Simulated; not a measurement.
# Single-point calculation, with input and output: KI

System: KI (2 atoms in the cell).
Method: DFT r2SCAN, scalar-relativistic, plane waves, PAW, no spin polarisation.

The structure derives from an entry of the Crystallography Open Database. It belongs to a series of runs on one base structure; here: all I atoms moved -0.200 Å, as atom 2 towards its neighbour atom 1 (K) at 3.525 A. Figures and captions count atoms from 1; the log counts them from 0 in places.

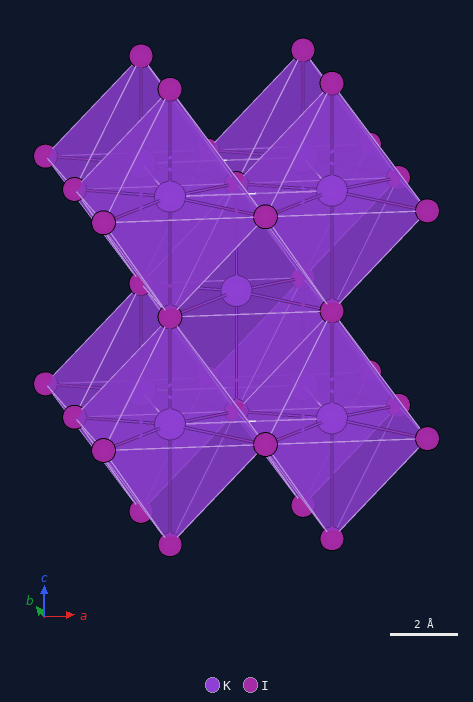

The input geometry (polyhedral view of the cell 2 times as large as that of the calculation, set on its symmetry axes, seen slightly off an axis; polyhedra are completed across the faces of the cell). An atom can appear more than once, as a periodic image.

Summary

- outcome: converged
- space group (tolerance 0.01 Å): I4mm (107)
- electrons treated: 26
- free energy: −9073.8947 eV
- Fermi energy: 4.289 eV
- gap on the k-point mesh: 4.64 eV
- pressure: 0.42 GPa
- largest force (length of the vector): 0.269 eV/Å
- hardware: 1 thread of Arm Neoverse V2, 24 GiB of memory available, shared host
- wall time: 15 s
- peak memory: 0.61 GiB

The input
```yaml
crystal:
  lattice:
    - [0.0, 3.52455, 3.52455]
    - [3.52455, 0.0, 3.52455]
    - [3.52455, 3.52455, 0.0]
  atoms:
    - { symbol: K, position: [0.0, 0.0, 0.0] }
    - { symbol: I, position: [0.5283724163, 0.5283724163, 0.4716275837] }
basis:
  ecutwfc: 500
kpoints:
  mp_grid: { grid: [6, 6, 6] }
hamiltonian:
  xc: r2scan
scf:
  occupations: { method: gaussian, width: 0.05 }
output:
  forces: true
  stress: true
  eigenvalues: true
  write_density: true
  write_potential: true
  elf: true
  volumetric_format: npy
```

Command:
```bash
dft run input.yaml --threads 1 --pin off --max-ram 2560MiB --backend cpu --events-out ev --progress --plain --runs-dir out
```

Output
```
Engine: dft, aarch64-unknown-linux-gnu
Pseudopotentials: kind: paw
Pseudopotential: K, paw, valence charge 9, recommended cutoff 500 eV (meta_gga), K.paw
Pseudopotential: I, paw, valence charge 17, recommended cutoff 500 eV (meta_gga), I.paw
Functional definition: r2SCAN
  parameter k0 = 0.174
  parameter k1 = 0.065
  parameter a1 = 4.9479
  exchange = r2scan_x(k0 = k0, k1 = k1, a1 = a1)
  correlation = r2scan_c
Crystal: 2 atoms, lattice volume = 87.567 Å³
Basis set: ecut = 500 eV, 2229 PW (Γ), exchange–correlation on 160×160×160 points (64 copies of the dense FFT grid, shifted against one another)
Bands: 17, of which v1, the nominal top of the filled ones, is band 13 counted from 1 (12 counted from 0)
Symmetry: 8 space group operations
Space group: I4mm (ITA 107), of the structure as read, at distance tolerance 4.4e-5 Å
k-points: 30 of 216 (time reversal used)
Non-local potential: K, projectors of the file, l = 0: 3, l = 1: 2, l = 2: 2
Non-local potential: I, projectors of the file, l = 0: 2, l = 1: 2, l = 2: 2, l = 3: 2
PAW form: soft (Blöchl's): semilocal exchange-correlation on the pseudo side does not see the compensation charge
PAW frozen core: K, regenerated for the run's functional (the file was generated under x = pbe(κ = 0.804, μ = 0.2195149727645171), c = pbe(β = 0.06672455060314922))
PAW frozen core: I, regenerated for the run's functional (the file was generated under x = pbe(κ = 0.804, μ = 0.2195149727645171), c = pbe(β = 0.06672455060314922))
PAW one-centre angular grid: K, 302 points (default); XC on 160 Gauss nodes
PAW one-centre angular grid: I, 590 points (default); XC on 160 Gauss nodes
Initial density: superposition of atomic densities (neutral atoms: chi_scale 0, normalization atom), corrected by the library's trained network
Initial wavefunctions: pseudopotential atomic-orbital guess
Functional: x = r2scan, c = r2scan; τ floored in thin density (d = 2e-4 eV/Å³)
SCF iter   1: F=—  HF=-9073.885208 eV  |F-HF|=—  |Δ(HF+E_count)|=         —  Δρ=2.50e-3  dr2=3.47e-3  dr2_τ=6.95e-4  ethr=1.77e-3  ⟨swp⟩=6.7  Hψ=3050  notcnv=0
preconditioner: auto → none  [insulator: Δε(μ)=4.661 eV  Ē_g=14.555 eV  σ=0.050 eV  W_gap=1.00  n_scr=14 (ndim 8)  ℏωp=14.8 eV  f_vac=0.139  D(μ)=0.00/eV (n_scr^D=0)  ε∞_Penn≈2.0]
SCF iter   2: F=—  HF=-9073.894483 eV  |F-HF|=—  |Δ(HF+E_count)|=   9.28e-3  Δρ=9.96e-4  dr2=3.99e-4  dr2_τ=4.11e-5  ethr=1.34e-5  ⟨swp⟩=2.9  Hψ=1288  notcnv=0
SCF iter   3: F=—  HF=-9073.894646 eV  |F-HF|=—  |Δ(HF+E_count)|=   1.63e-4  Δρ=2.40e-4  dr2=2.70e-5  dr2_τ=4.14e-6  ethr=1.53e-6  ⟨swp⟩=2.0  Hψ=900  notcnv=0
SCF iter   4: F=—  HF=-9073.894661 eV  |F-HF|=—  |Δ(HF+E_count)|=   1.53e-5  Δρ=9.45e-5  dr2=8.61e-6  dr2_τ=2.96e-7  ethr=1.04e-7  ⟨swp⟩=2.0  Hψ=900  notcnv=0
SCF iter   5: F=—  HF=-9073.894660 eV  |F-HF|=—  |Δ(HF+E_count)|=   1.15e-6  Δρ=1.12e-5  dr2=1.49e-7  dr2_τ=9.09e-9  ethr=3.31e-8  ⟨swp⟩=2.0  Hψ=900  notcnv=0
SCF iter   6: F=-9073.894660 eV  HF=-9073.894660 eV  |F-HF|=9.57e-9  |Δ(HF+E_count)|=   2.68e-8  Δρ=3.20e-6  dr2=1.09e-8  dr2_τ=7.75e-10  ethr=3.85e-10  ⟨swp⟩=11.1  Hψ=3792  notcnv=0
SCF 1 converged in 6 iterations: F = -9073.894660 eV  dr2 = 1.09e-8
  greatest PAW one-centre occupation: 0.999 electrons in one spin orbital (limit 2), on the I atom at site 1 (counted from 0), in its partial waves of l = 2
```

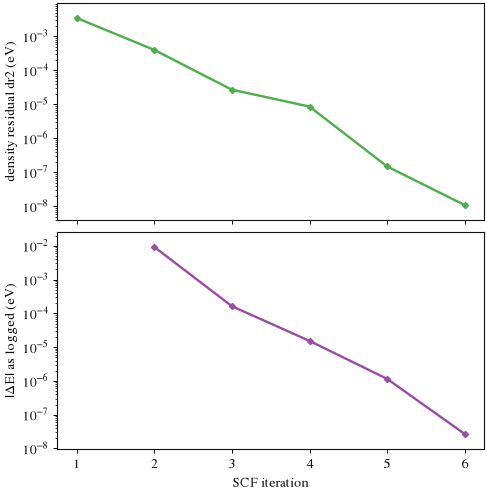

Convergence of the self-consistent field: density residual dr2 and size of the energy change against the SCF iteration. The residual falls at every step.

```
SCF converged after 6 iterations
Free energy (F): -9073.894660 eV
Harris-Foulkes:  -9073.894660 eV  (|F-HF|=9.57e-9)
Internal energy: -9073.894660 eV  (E = F + TS)
E sigma→0 (E₀):  -9073.894660 eV
Fermi energy:    4.288966 eV
--- Per-component energies (eV) ---
  E_band       = -542.202352
  E_kinetic    = 442.940128
  E_local      = -2824.691945  (includes V_loc(G=0)·N_el)
  E_nonlocal   = -77.348646
  E_hartree    = 1339.132680
  E_xc         = -255.143503
  E_vxc        = -326.462983  (∫ρ·V_xc dr)
  E_paw        = -5627.530333  (= ΣΔE_a)
  E_vpaw       = -454.388255  (= ΣTr[D̂ρ^β])
  E_aug_tail   = -0.000038  (compensation charges beyond the density's cutoff)
  E_vtau       = 19.489340  (kinetic-family band-sum trace: ∫τ·v_τ [+ j·A + Jᵃ·Aᵃ] dr)
  E_ewald      = -2071.129872
  E_core_change = -0.123132  (= ΣΔE_core)
  E_smearing   = -0.000000  (= −TS)
  E_closure    = -0.000000  (closes the sum)
  Σ components = -9073.894660   (vs F -9073.894660, Δ=0.00e0)
--- Forces (eV/Å), atoms counted from 1 ---
  atom   1  K      0.00000000     0.00000000     0.26879897
  atom   2  I      0.00000000     0.00000000    -0.26884906
  max |Σ_I F_I| component: 5.01e-5 eV/Å
--- Stress (GPa, compression-positive) ---
        0.192457       0.000000       0.000000
        0.000000       0.192457       0.000000
        0.000000       0.000000       0.863925
  P = ⅓ Tr σ = 0.4163 GPa (4.163 kbar)
--- Band table (eV; the first three rows and the last of 30) ---
  k-point 0: bands = ["-41.6154", "-41.6149", "-41.6116", "-41.6110", "-41.6110", "-27.5831", "-10.3112", "-10.2999", "-10.2999", "-8.8335", "1.9688", "1.9699", "1.9699", "6.6076", "9.0580", "9.0661", "9.0661"]
  k-point 1: bands = ["-41.6154", "-41.6149", "-41.6116", "-41.6109", "-41.6109", "-27.5825", "-10.3536", "-10.3040", "-10.3004", "-8.7525", "1.5601", "1.8816", "1.8832", "7.2220", "8.9289", "9.3487", "9.3534"]
  k-point 2: bands = ["-41.6154", "-41.6149", "-41.6116", "-41.6109", "-41.6109", "-27.5814", "-10.4345", "-10.3053", "-10.3015", "-8.5992", "0.9180", "1.7166", "1.7186", "7.8887", "9.5922", "10.0613", "10.0704"]
  k-point 29: bands = ["-41.6154", "-41.6149", "-41.6116", "-41.6109", "-41.6109", "-27.5801", "-10.3669", "-10.3192", "-10.3192", "-8.6665", "0.9626", "1.6027", "1.6027", "7.3535", "8.4910", "10.8631", "10.9531"]
```

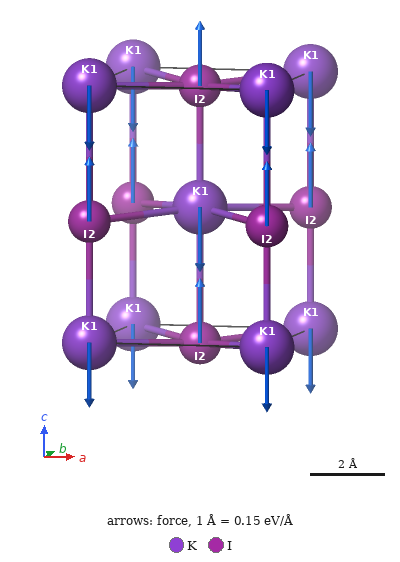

Forces on the atoms as blue arrows (ball-and-stick view of the cell 2 times as large as that of the calculation, set on its symmetry axes, seen slightly off an axis; atoms are numbered from 1 in the order of the input). The largest act on I2 (0.27 eV/Å); K1 (0.27 eV/Å). The geometry is not a stationary point of this energy.

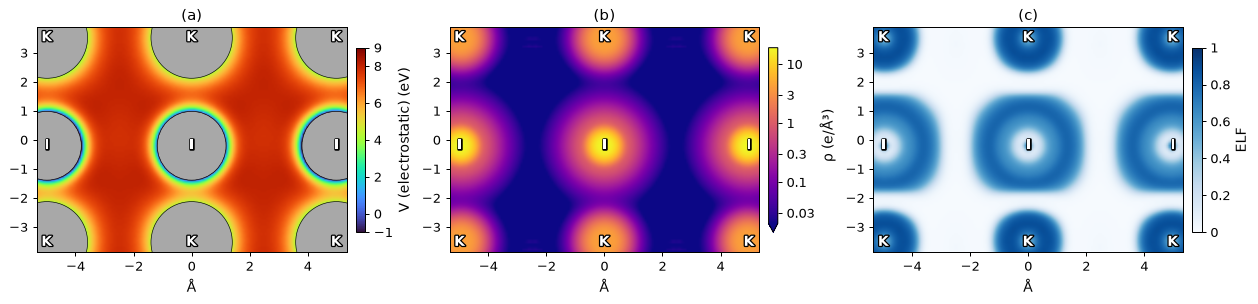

(a) electrostatic potential energy of an electron; (b) valence pseudo-density; (c) electron localisation function on the (100) plane of the conventional cell. Grey discs, where drawn, cover atomic cores. Atoms in the plane: K and I. K–I (3.72 Å): ρ at the midpoint is about 0.06 e/Å³, with its minimum of 0.04 e/Å³ about 1.6 Å from K; the ELF peaks at about 0.80 in the valence shell of I, 1.4 Å from its nucleus, and drops to about 0 between the two atoms, which marks a closed-shell, largely ionic contact. Away from the nuclei the density in this plane falls to 0.006 e/Å³ at its lowest. The strong features right at K lie inside the PAW spheres (semicore, d or f shells) and say nothing about bonding. Outside the cores the potential energy rises away from the atoms and is highest about 2.3 Å from the nearest atoms; outside the discs it spans about 9 eV, and its zero is arbitrary. In a PAW calculation such maps are meaningful between the atoms, not at the nuclei.
